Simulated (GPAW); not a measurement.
**Y L₃ ELNES/XANES of YB2 (P6/mmm) from DFT**

What does one-electron theory with a core hole give for the Y L₃ edge of YB2 (P6/mmm)?

Program: GPAW 26.7.0. Level of theory: X-ray absorption from dipole matrix elements to empty bands, plane-wave PAW LDA. Results are calculated unless marked as measured.

### Step 1. The starting structure

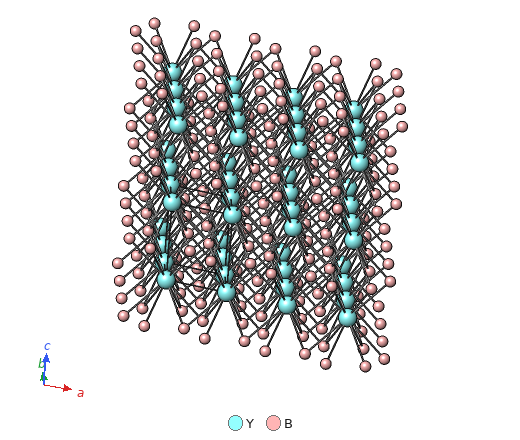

Start, viewed slightly off an axis; yttrium teal, boron pink. 3×3×2 cells are drawn. Some periodic images of atoms are drawn too.

### Step 2. Ground state of the crystal

A plain self-consistent run shows whether there is a gap, which decides the set-up of the core-hole run.

scf.py

```python
import numpy as np
from ase import Atoms
from ase.parallel import parprint, paropen
from gpaw import GPAW, PW, FermiDirac, Mixer, MixerDif, setup_paths
from gpaw.test import gen
setup_paths.insert(0, '.')
gen('Y', name='nch2p', xcname='LDA', corehole=(2, 1, 0), write_xml=True)
from gpaw.mpi import world
world.barrier()

atoms = Atoms('YB2',
    cell=[[3.3042, 0, 0],
     [-1.6521, 2.86152114, 0],
     [0, 0, 3.8465]],
    scaled_positions=[[0, 0, 0],
     [0.66666667, 0.33333333, 0.5],
     [0.33333333, 0.66666667, 0.5]],
    pbc=True)
atoms.calc = calc = GPAW(legacy_gpaw=True, mode=PW(430), xc='LDA', setups={0: 'nch2p'},
    kpts={'size': (9, 9, 7), 'gamma': True}, occupations=FermiDirac(0.05),
    charge=0, mixer=Mixer(0.1, 5, 50), maxiter=150,
    convergence={'density': 0.0001}, txt='scf.txt')
energy = atoms.get_potential_energy() + calc.get_reference_energy()
ef = calc.get_fermi_level()
out = dict(energy=energy, fermi=ef, forces=atoms.get_forces().tolist())
parprint(f'all-electron energy {energy:.4f} eV, Fermi level {ef:.4f} eV')
ev = np.array([[calc.get_eigenvalues(k, s) for k in range(len(calc.get_ibz_k_points()))] for s in range(calc.get_number_of_spins())])
out['homo'], out['lumo'], out['counts'] = ev[ev < ef].max(), ev[ev > ef].min(), sorted(set((ev < ef).sum((0, 2)).tolist()))
out['filled'] = (ev[:, 0] < ef).sum(1).tolist()
import json
with paropen('out.json', 'w') as f:
    json.dump(out, f)
```

The run is started by

```
> OMP_NUM_THREADS=1 mpirun -n 4 gpaw python scf.py
```

Numbers of over 12 decimals in the logs are rounded to 6 here.

The log of the run:

```text
Input parameters:
  convergence: {density: 0.0001}
  kpts: {gamma: True,
         size: (9, 9, 7)}
  maxiter: 150
  mixer: {backend: pulay,
          beta: 0.1,
          method: separate,
          nmaxold: 5,
          weight: 50}
  mode: {ecut: 430.0,
         name: pw}
  occupations: {fixmagmom: False,
                name: fermi-dirac,
                width: 0.05}
  setups: {0: nch2p}

Initialize ...

[... PAW data sets ...]

Reference energy: -93313.114991  # eV

Spin-paired calculation

[... convergence settings ...]
Symmetries present (total): 24
  [... symmetry matrices ...]

567 k-points: 9 x 9 x 7 Monkhorst-Pack grid
48 k-points in the irreducible part of the Brillouin zone
       k-points in crystal coordinates                weights
   0:     0.00000000    0.00000000    0.00000000          1/567
   1:     0.00000000    0.00000000    0.14285714          2/567
   2:     0.00000000    0.00000000    0.28571429          2/567
   3:     0.00000000    0.00000000    0.42857143          2/567
   4:     0.11111111    0.00000000    0.00000000          6/567
   5:     0.11111111    0.00000000    0.14285714         12/567
   6:     0.11111111    0.00000000    0.28571429         12/567
   7:     0.11111111    0.00000000    0.42857143         12/567
   8:     0.22222222   -0.11111111    0.00000000          6/567
   9:     0.22222222   -0.11111111    0.14285714         12/567
          ...
  47:     0.44444444    0.44444444    0.42857143         12/567

Wave functions: Plane wave expansion
  Cutoff energy: 430.000 eV
  Number of coefficients (min, max): 718, 757
  Pulay-stress correction: 0.000000 eV/Ang^3 (de/decut=0.000000)
  Using FFTW library
  Wavefunction extrapolation:
    Improved wavefunction reuse through dual PAW basis

Occupation numbers: Fermi-Dirac:
  width: 0.0500  # eV

Eigensolver
   Davidson(niter=2)

Densities:
  Coarse grid: 16*16*20 grid
  Fine grid: 32*32*40 grid
  Total Charge: 0.000000

Density mixing:
  Method: separate
  Backend: pulay
  Linear mixing parameter: 0.1
  old densities: 5
  Width of damping distribution: 1.1
  Damping of long wavelength oscillations: 50

[... Hamiltonian set-up ...]
Number of atoms: 3
Number of atomic orbitals: 21
Number of bands in calculation: 15
Number of valence electrons: 17
Bands to converge: occupied

... initialized

Initializing position-dependent things.

Density initialized from atomic densities
Creating initial wave functions:
  15 bands from LCAO basis set

         B  B

       Y

Atomic positions and initial magnetic moments

Positions:
   0 Y      0.000000    0.000000    0.000000    ( 0.0000,  0.0000,  0.0000)
   1 B      1.652100    0.953840    1.923250    ( 0.0000,  0.0000,  0.0000)
   2 B     -0.000000    1.907681    1.923250    ( 0.0000,  0.0000,  0.0000)

Unit cell:
           periodic     x           y           z      points  spacing
  1. axis:    yes    3.304200    0.000000    0.000000    16     0.1788
  2. axis:    yes   -1.652100    2.861521    0.000000    16     0.1788
  3. axis:    yes    0.000000    0.000000    3.846500    20     0.1923

  Lengths:   3.304200   3.304200   3.846500
  Angles:   90.000000  90.000000 120.000000

Effective grid spacing dv^(1/3) = 0.1922

iter:   1   -23.003337
iter:   2   -22.561616   -1.51  -1.03
iter:   3   -22.026026   -1.01  -1.14
iter:   4   -22.026699   -2.62  -1.62
iter:   5   -22.035622   -2.70  -1.64
iter:   6   -22.032979   -2.95  -2.25
iter:   7   -22.032152c  -3.57  -2.46
iter:   8   -22.031628c  -4.70  -2.77
iter:   9   -22.031627c  -4.77  -3.56
iter:  10   -22.031606c  -5.67  -3.35
iter:  11   -22.031606c  -7.19  -4.43c
iter:  12   -22.031605c  -7.87c -4.46c

Converged after 12 iterations.

Dipole moment: (-0.000000, 0.000000, -0.000000) |e|*Ang

Energy contributions relative to reference atoms: (reference = -93313.114991)

Kinetic:        +13.674742
Potential:      -11.322342
External:        +0.000000
XC:             -24.126736
Entropy (-ST):   -0.008845
Local:           -0.252848
SIC:             +0.000000
--------------------------
Free energy:    -22.036028
Extrapolated:   -22.031605

Showing only first 2 kpts
 Kpt  Band  Eigenvalues  Occupancy
  0     6      8.08229    2.00000
  0     7      8.08229    2.00000
  0     8      8.15053    1.99999
  0     9     14.11353    0.00000

  1     6      8.22238    1.99995
  1     7      8.22239    1.99995
  1     8      9.34403    0.00001
  1     9     13.14319    0.00000

Fermi level: 8.75285

No gap
No difference between direct/indirect transitions

Forces in eV/Ang:
  0 Y     0.00000    0.00000    0.00000
  1 B     0.00000    0.00000    0.00000
  2 B     0.00000   -0.00000    0.00000
Scalar-relativistic atomic LDA calculation for Y (Yttrium, Z=39)
Core hole in 2p state (2p occupation: 6.0)
750 radial gridpoints.
|------------------------------------------------|
|------------------------------------------------|
[... the atom generator's iteration count ...]

Energy contributions:
-------------------------
Kinetic:    +3468.645094
XC:          -105.479064
Potential:  -6743.658531
-------------------------
Total:      -3380.492502

state      eigenvalue         ekin         rmax
-----------------------------------------------
1s^2.0 :  -618.543443   785.386613        0.025
2s^2.0 :   -84.799187   156.853497        0.141
2p^6.0 :   -75.594584   151.889632        0.113
3s^2.0 :   -13.512336    39.809453        0.422
3p^6.0 :   -10.520490    36.681922        0.416
3d^10.0:    -5.564517    31.548104        0.361
4s^2.0 :    -1.763072     8.054635        1.128
4p^6.0 :    -1.027192     6.241997        1.244
4d^1.0 :    -0.097195     2.169838        1.804
5s^2.0 :    -0.155371     0.952255        3.320
5p^0.0 :    -0.054980     0.500247        4.410
-----------------------------------------------
(units: Bohr and Hartree)

Generating PAW setup
Kinetic energy of the core from tauc = 3468.026130082391
Cutoffs:
rc(s)=2.510
rc(p)=2.490
rc(d)=2.430
rc(vbar)=2.450
rc(comp)=2.410
rc(nct)=2.510

Kinetic energy of the core states: 3411.009492
Charge: 0.0
Core electrons: 28.0
Valence electrons: 11.0
Pseudo-core charge: 0.003786
Shape function alpha=1.722
Pseudo-electron charge 7.472037
state    eigenvalue         norm
--------------------------------
4s(2) :    -1.763072     0.685202
5s(2) :    -0.155371     0.971849
4p(6) :    -1.027192     0.548140
5p(0) :    -0.054980     0.976393
4d(1) :    -0.097195     0.865310
*d    :     0.902805
--------------------------------

Diagonalizing with gridspacing h=0.050

state   all-electron     PAW
-------------------------------
4s:      -1.763072    -1.763529
4p:      -1.027192    -1.027856
4d:      -0.097195    -0.097523
*f:                    0.059866
-------------------------------
all-electron energy -93335.1466 eV, Fermi level 8.7528 eV
```

Run time: 4.4 s. Hardware: 4 MPI ranks of Arm Neoverse V2, shared host; peak memory 0.16 GiB; 17 s of CPU time.

The mesh shows no gap, so the system is treated as a metal and the core electron is put at the Fermi level (neutral cell).

### Step 3. Spectrum without a core hole, Y atom 1

Without a hole the spectrum is the empty density of states of the right symmetry on the absorber, weighted by matrix elements. It needs only the small cell and serves as the baseline. The data set with a hole of occupation 0 only carries the core orbital.

The absorber has 12 B at 2.71 Å (12-fold, site symmetry 6/mmm).

xas.py

```python
import numpy as np
from ase import Atoms
from ase.parallel import parprint, paropen
from gpaw import GPAW, PW, FermiDirac, Mixer, MixerDif, setup_paths
from gpaw.test import gen
setup_paths.insert(0, '.')
gen('Y', name='nch2p', xcname='LDA', corehole=(2, 1, 0), write_xml=True)
from gpaw.mpi import world
world.barrier()

atoms = Atoms('YB2',
    cell=[[3.3042, 0, 0],
     [-1.6521, 2.86152114, 0],
     [0, 0, 3.8465]],
    scaled_positions=[[0, 0, 0],
     [0.66666667, 0.33333333, 0.5],
     [0.33333333, 0.66666667, 0.5]],
    pbc=True)
atoms.calc = calc = GPAW(legacy_gpaw=True, mode=PW(430), xc='LDA', setups={0: 'nch2p'},
    kpts={'size': (12, 12, 9), 'gamma': True}, occupations=FermiDirac(0.1),
    charge=0, mixer=Mixer(0.1, 5, 50), maxiter=150,
    convergence={'density': 0.0001}, txt='scf.txt')
energy = atoms.get_potential_energy() + calc.get_reference_energy()
ef = calc.get_fermi_level()
out = dict(energy=energy, fermi=ef, forces=atoms.get_forces().tolist())
parprint(f'all-electron energy {energy:.4f} eV, Fermi level {ef:.4f} eV')
ev = np.array([[calc.get_eigenvalues(k, s) for k in range(len(calc.get_ibz_k_points()))] for s in range(calc.get_number_of_spins())])
out['homo'], out['lumo'], out['counts'] = ev[ev < ef].max(), ev[ev > ef].min(), sorted(set((ev < ef).sum((0, 2)).tolist()))
out['filled'] = (ev[:, 0] < ef).sum(1).tolist()

from ase.units import Ha
from gpaw.xas import dipole_matrix_elements
nb = int(calc.get_number_of_electrons() / 2) + 30
top = nb
nscf = calc.fixed_density(kpts={'size': (8, 8, 6), 'gamma': True},
    convergence={'eigenstates': 1.0}, txt='nscf.txt')
nscf.diagonalize_full_hamiltonian(nbands=nb)
cell = atoms.cell.array
ops = [cell.T @ U.T @ np.linalg.inv(cell.T) for U in nscf.wfs.kd.symmetry.op_scc]
E = np.arange(-25, 34, 0.1)
fwhm = np.interp(E, [4, 25], [1.5, 3.5])
Y, X, zero, highest = 0, 0, 1e9, 1e9
for spin in range(nscf.get_number_of_spins()):
    wfs = nscf.wfs
    A = dipole_matrix_elements(wfs.setups[0])
    eps = np.zeros((wfs.kd.nibzkpts, nb))
    d = np.zeros((3, A.shape[1], wfs.kd.nibzkpts, nb), complex)
    for kpt in wfs.kpt_u:
        if kpt.s == spin and 0 in kpt.P_ani:
            eps[kpt.k] = kpt.eps_n * Ha
            d[:, :, kpt.k] = (kpt.weight * wfs.nspins / 2) ** 0.5 * np.inner(A, kpt.P_ani[0])
    world.sum(eps)
    world.sum(d)
    T = np.einsum('amkn,bmkn->abkn', d, d.conj()).real
    T = sum(np.einsum('ai,ijkn,bj->abkn', R, T, R) for R in ops) / len(ops)
    empty = eps > ef
    zero, highest = min(zero, eps[empty].min()), min(highest, eps[:, top - 1].min())
    lines = [(eps, T, empty)] if spin == 0 else lines + [(eps, T, empty)]
for eps, T, empty in lines:
    f = np.einsum('aakn->akn', T).reshape(3, -1)
    x = eps.ravel() - zero
    w = np.interp(x, E, fwhm) / 2.35482
    g = np.exp(-0.5 * ((E[:, None] - x) / w) ** 2) / (w * (2 * np.pi) ** 0.5)
    Y = Y + (f * empty.ravel()) @ g.T
    X = X + (f * ~empty.ravel()) @ g.T
out.update(E=E.round(2).tolist(), xas=Y.tolist(), xes=X.tolist(), zero=zero, valid=highest - zero, nk=len(eps), nb=nb)
for i in range(0, len(E), 10):
    parprint(f'{E[i]:7.2f}', *(f'{v:10.3e}' for v in Y[:, i]))
import json
with paropen('out.json', 'w') as f:
    json.dump(out, f)
```

The run is started by

```
> OMP_NUM_THREADS=1 mpirun -n 4 gpaw python xas.py
```

The log of the run:

```text
Input parameters:
  convergence: {density: 0.0001}
  kpts: {gamma: True,
         size: (12, 12, 9)}
  maxiter: 150
  mixer: {backend: pulay,
          beta: 0.1,
          method: separate,
          nmaxold: 5,
          weight: 50}
  mode: {ecut: 430.0,
         name: pw}
  occupations: {fixmagmom: False,
                name: fermi-dirac,
                width: 0.1}
  setups: {0: nch2p}

Initialize ...

[...]
*d    :     0.902805
--------------------------------

Diagonalizing with gridspacing h=0.050

state   all-electron     PAW
-------------------------------
4s:      -1.763072    -1.763529
4p:      -1.027192    -1.027856
4d:      -0.097195    -0.097523
*f:                    0.059866
-------------------------------
all-electron energy -93335.1440 eV, Fermi level 8.7842 eV
[...]
32.00  1.315e-05  1.315e-05  1.614e-05
  33.00  1.291e-05  1.291e-05  1.491e-05
[key lines of the parts left out:]
Converged after 11 iterations.
Dipole moment: (-0.000000, -0.000000, -0.000000) |e|*Ang
Free energy:    -22.045013
Fermi level: 8.78424
```

The job ended after 14 s (4 MPI ranks; peak memory 0.24 GiB; 55 s of CPU time).

The Y L₃ spectrum, Y atom 1, no core hole (energy from the lowest empty level; intensity scaled to a mean of 1 over the first 20 eV; polarised curves are means over the symmetry-equivalent atoms):

```csv
E (eV),isotropic,ε ⊥ c,ε ∥ c
-2.0,0.00,0.00,0.00
-0.5,0.09,0.09,0.10
1.0,0.30,0.29,0.32
2.5,0.56,0.53,0.62
4.0,1.14,1.15,1.11
5.5,2.06,2.01,2.15
7.0,2.45,2.49,2.37
8.5,1.89,1.91,1.86
10.0,1.16,1.12,1.25
11.5,0.98,0.90,1.13
13.0,0.60,0.60,0.60
14.5,0.40,0.44,0.30
16.0,0.45,0.50,0.36
17.5,0.56,0.59,0.49
19.0,0.58,0.59,0.54
20.5,0.52,0.53,0.50
22.0,0.55,0.56,0.54
23.5,0.65,0.67,0.61
25.0,0.72,0.75,0.66
26.5,0.80,0.78,0.83
28.0,0.81,0.74,0.95
29.5,0.80,0.73,0.95
31.0,0.77,0.71,0.89
```

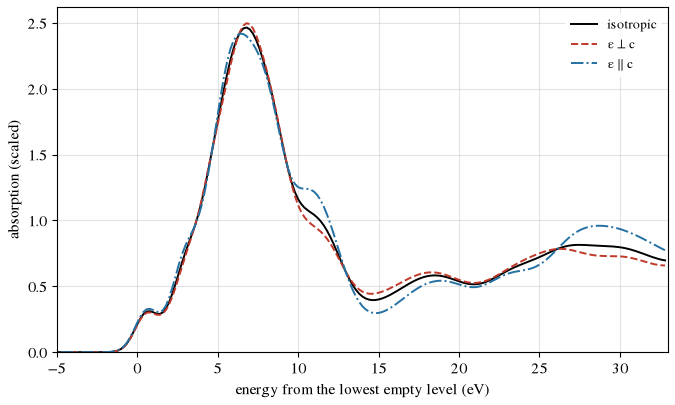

The Y L₃ edge, Y atom 1, no core hole: main maxima at 6.8, 18.6 and 27.4 eV.

Main maxima below 30 eV (height): 6.8 eV (2.47), 18.6 eV (0.58) and 27.4 eV (0.81). At an L edge the dipole rule selects empty d (and weakly s) states on the absorber, and the strong line at the onset measures the empty part of its d band.

The same matrix elements for filled bands give the Y L₃ emission of Y atom 1 (ground-state approximation; energy from the lowest empty level, largest value 1):

```csv
E (eV),emission
-24.0,0.00
-22.5,0.00
-21.0,0.00
-19.5,0.00
-18.0,0.00
-16.5,0.00
-15.0,0.00
-13.5,0.00
-12.0,0.00
-10.5,0.01
-9.0,0.05
-7.5,0.09
-6.0,0.09
-4.5,0.15
-3.0,0.39
-1.5,0.92
0.0,0.67
1.5,0.01
3.0,0.00
```

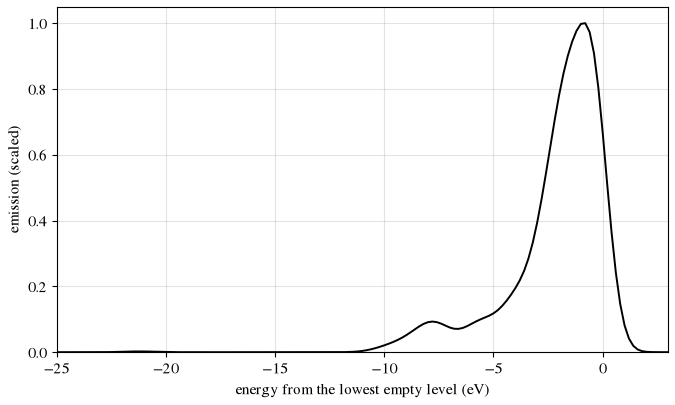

X-ray emission from the filled bands.

Emission maxima: -0.8 eV (1.00).

### Step 4. Supercell without a hole, the energy reference

The photon energy needs a difference of total energies, so the cell and mesh of the coming hole run are first run without a hole.

Edit scf.py of step 2 so:

```diff
@@ -10,12 +10,33 @@
 
-atoms = Atoms('YB2',
-    cell=[[3.3042, 0, 0],
-     [-1.6521, 2.86152114, 0],
-     [0, 0, 3.8465]],
+atoms = Atoms('Y8B16',
+    cell=[[6.6084, 0, 0],
+     [-3.3042, 5.72304228, 0],
+     [0, 0, 7.693]],
     scaled_positions=[[0, 0, 0],
-     [0.66666667, 0.33333333, 0.5],
-     [0.33333333, 0.66666667, 0.5]],
+     [0, 0, 0.5],
+     [0, 0.5, 0],
+     [0.5, 0, 0],
+     [0, 0.5, 0.5],
+     [0.5, 0, 0.5],
+     [0.5, 0.5, 0],
+     [0.5, 0.5, 0.5],
+     [0.33333333, 0.16666667, 0.25],
+     [0.33333333, 0.16666667, 0.75],
+     [0.33333333, 0.66666667, 0.25],
+     [0.83333333, 0.16666667, 0.25],
+     [0.33333333, 0.66666667, 0.75],
+     [0.83333333, 0.16666667, 0.75],
+     [0.83333333, 0.66666667, 0.25],
+     [0.83333333, 0.66666667, 0.75],
+     [0.16666667, 0.33333333, 0.25],
+     [0.16666667, 0.33333333, 0.75],
+     [0.16666667, 0.83333333, 0.25],
+     [0.66666667, 0.33333333, 0.25],
+     [0.16666667, 0.83333333, 0.75],
+     [0.66666667, 0.33333333, 0.75],
+     [0.66666667, 0.83333333, 0.25],
+     [0.66666667, 0.83333333, 0.75]],
     pbc=True)
 atoms.calc = calc = GPAW(legacy_gpaw=True, mode=PW(430), xc='LDA', setups={0: 'nch2p'},
-    kpts={'size': (9, 9, 7), 'gamma': True}, occupations=FermiDirac(0.05),
+    kpts={'size': (4, 4, 3), 'gamma': True}, occupations=FermiDirac(0.1),
     charge=0, mixer=Mixer(0.1, 5, 50), maxiter=150,
```

The run is started by

```
> OMP_NUM_THREADS=1 mpirun -n 4 gpaw python scf.py
```

The log of the run:

```text
Input parameters:
  convergence: {density: 0.0001}
  kpts: {gamma: True,
         size: (4, 4, 3)}
  maxiter: 150
  mixer: {backend: pulay,
          beta: 0.1,
          method: separate,
          nmaxold: 5,
          weight: 50}
  mode: {ecut: 430.0,
         name: pw}
  occupations: {fixmagmom: False,
                name: fermi-dirac,
                width: 0.1}
  setups: {0: nch2p}

Initialize ...

[...]
5s(2) :    -0.155371     0.971849
4p(6) :    -1.027192     0.548140
5p(0) :    -0.054980     0.976393
4d(1) :    -0.097195     0.865310
*d    :     0.902805
--------------------------------

Diagonalizing with gridspacing h=0.050

state   all-electron     PAW
-------------------------------
4s:      -1.763072    -1.763529
4p:      -1.027192    -1.027856
4d:      -0.097195    -0.097523
*f:                    0.059866
-------------------------------
all-electron energy -746681.2232 eV, Fermi level 8.7530 eV
[key lines of the parts left out:]
Converged after 15 iterations.
Dipole moment: (-0.000000, -0.000000, -0.000000) |e|*Ang
Free energy:   -176.422999
Fermi level: 8.75303
```

Run time: 57 s. Hardware: 4 MPI ranks; peak memory 0.4 GiB.

Reference energy: -746681.223 eV with the cores included.

(Continued in part 2 of 3.)

[Banner, clock and machine lines of the logs are left out without a mark of their own.]

[Logs are printed without paths, hosts, clocks, repeated set-up lines and the standing remarks that a program may print on its own settings, such as how far it seeks lower states.]

[Hosts, paths, dates, database ids (printed as entryN), source tags and the programs' standing remarks are cut or masked in the printed files.]

[Lists of maxima count a maximum above −3 eV only where it reaches 4 % of the highest in the window and stands out from its surroundings by 2 % of it (1.5 % where it reaches 55 %); shoulders and weaker maxima are passed over, and of the rest the first, up to two pre-edge ones and the few strongest are named.]
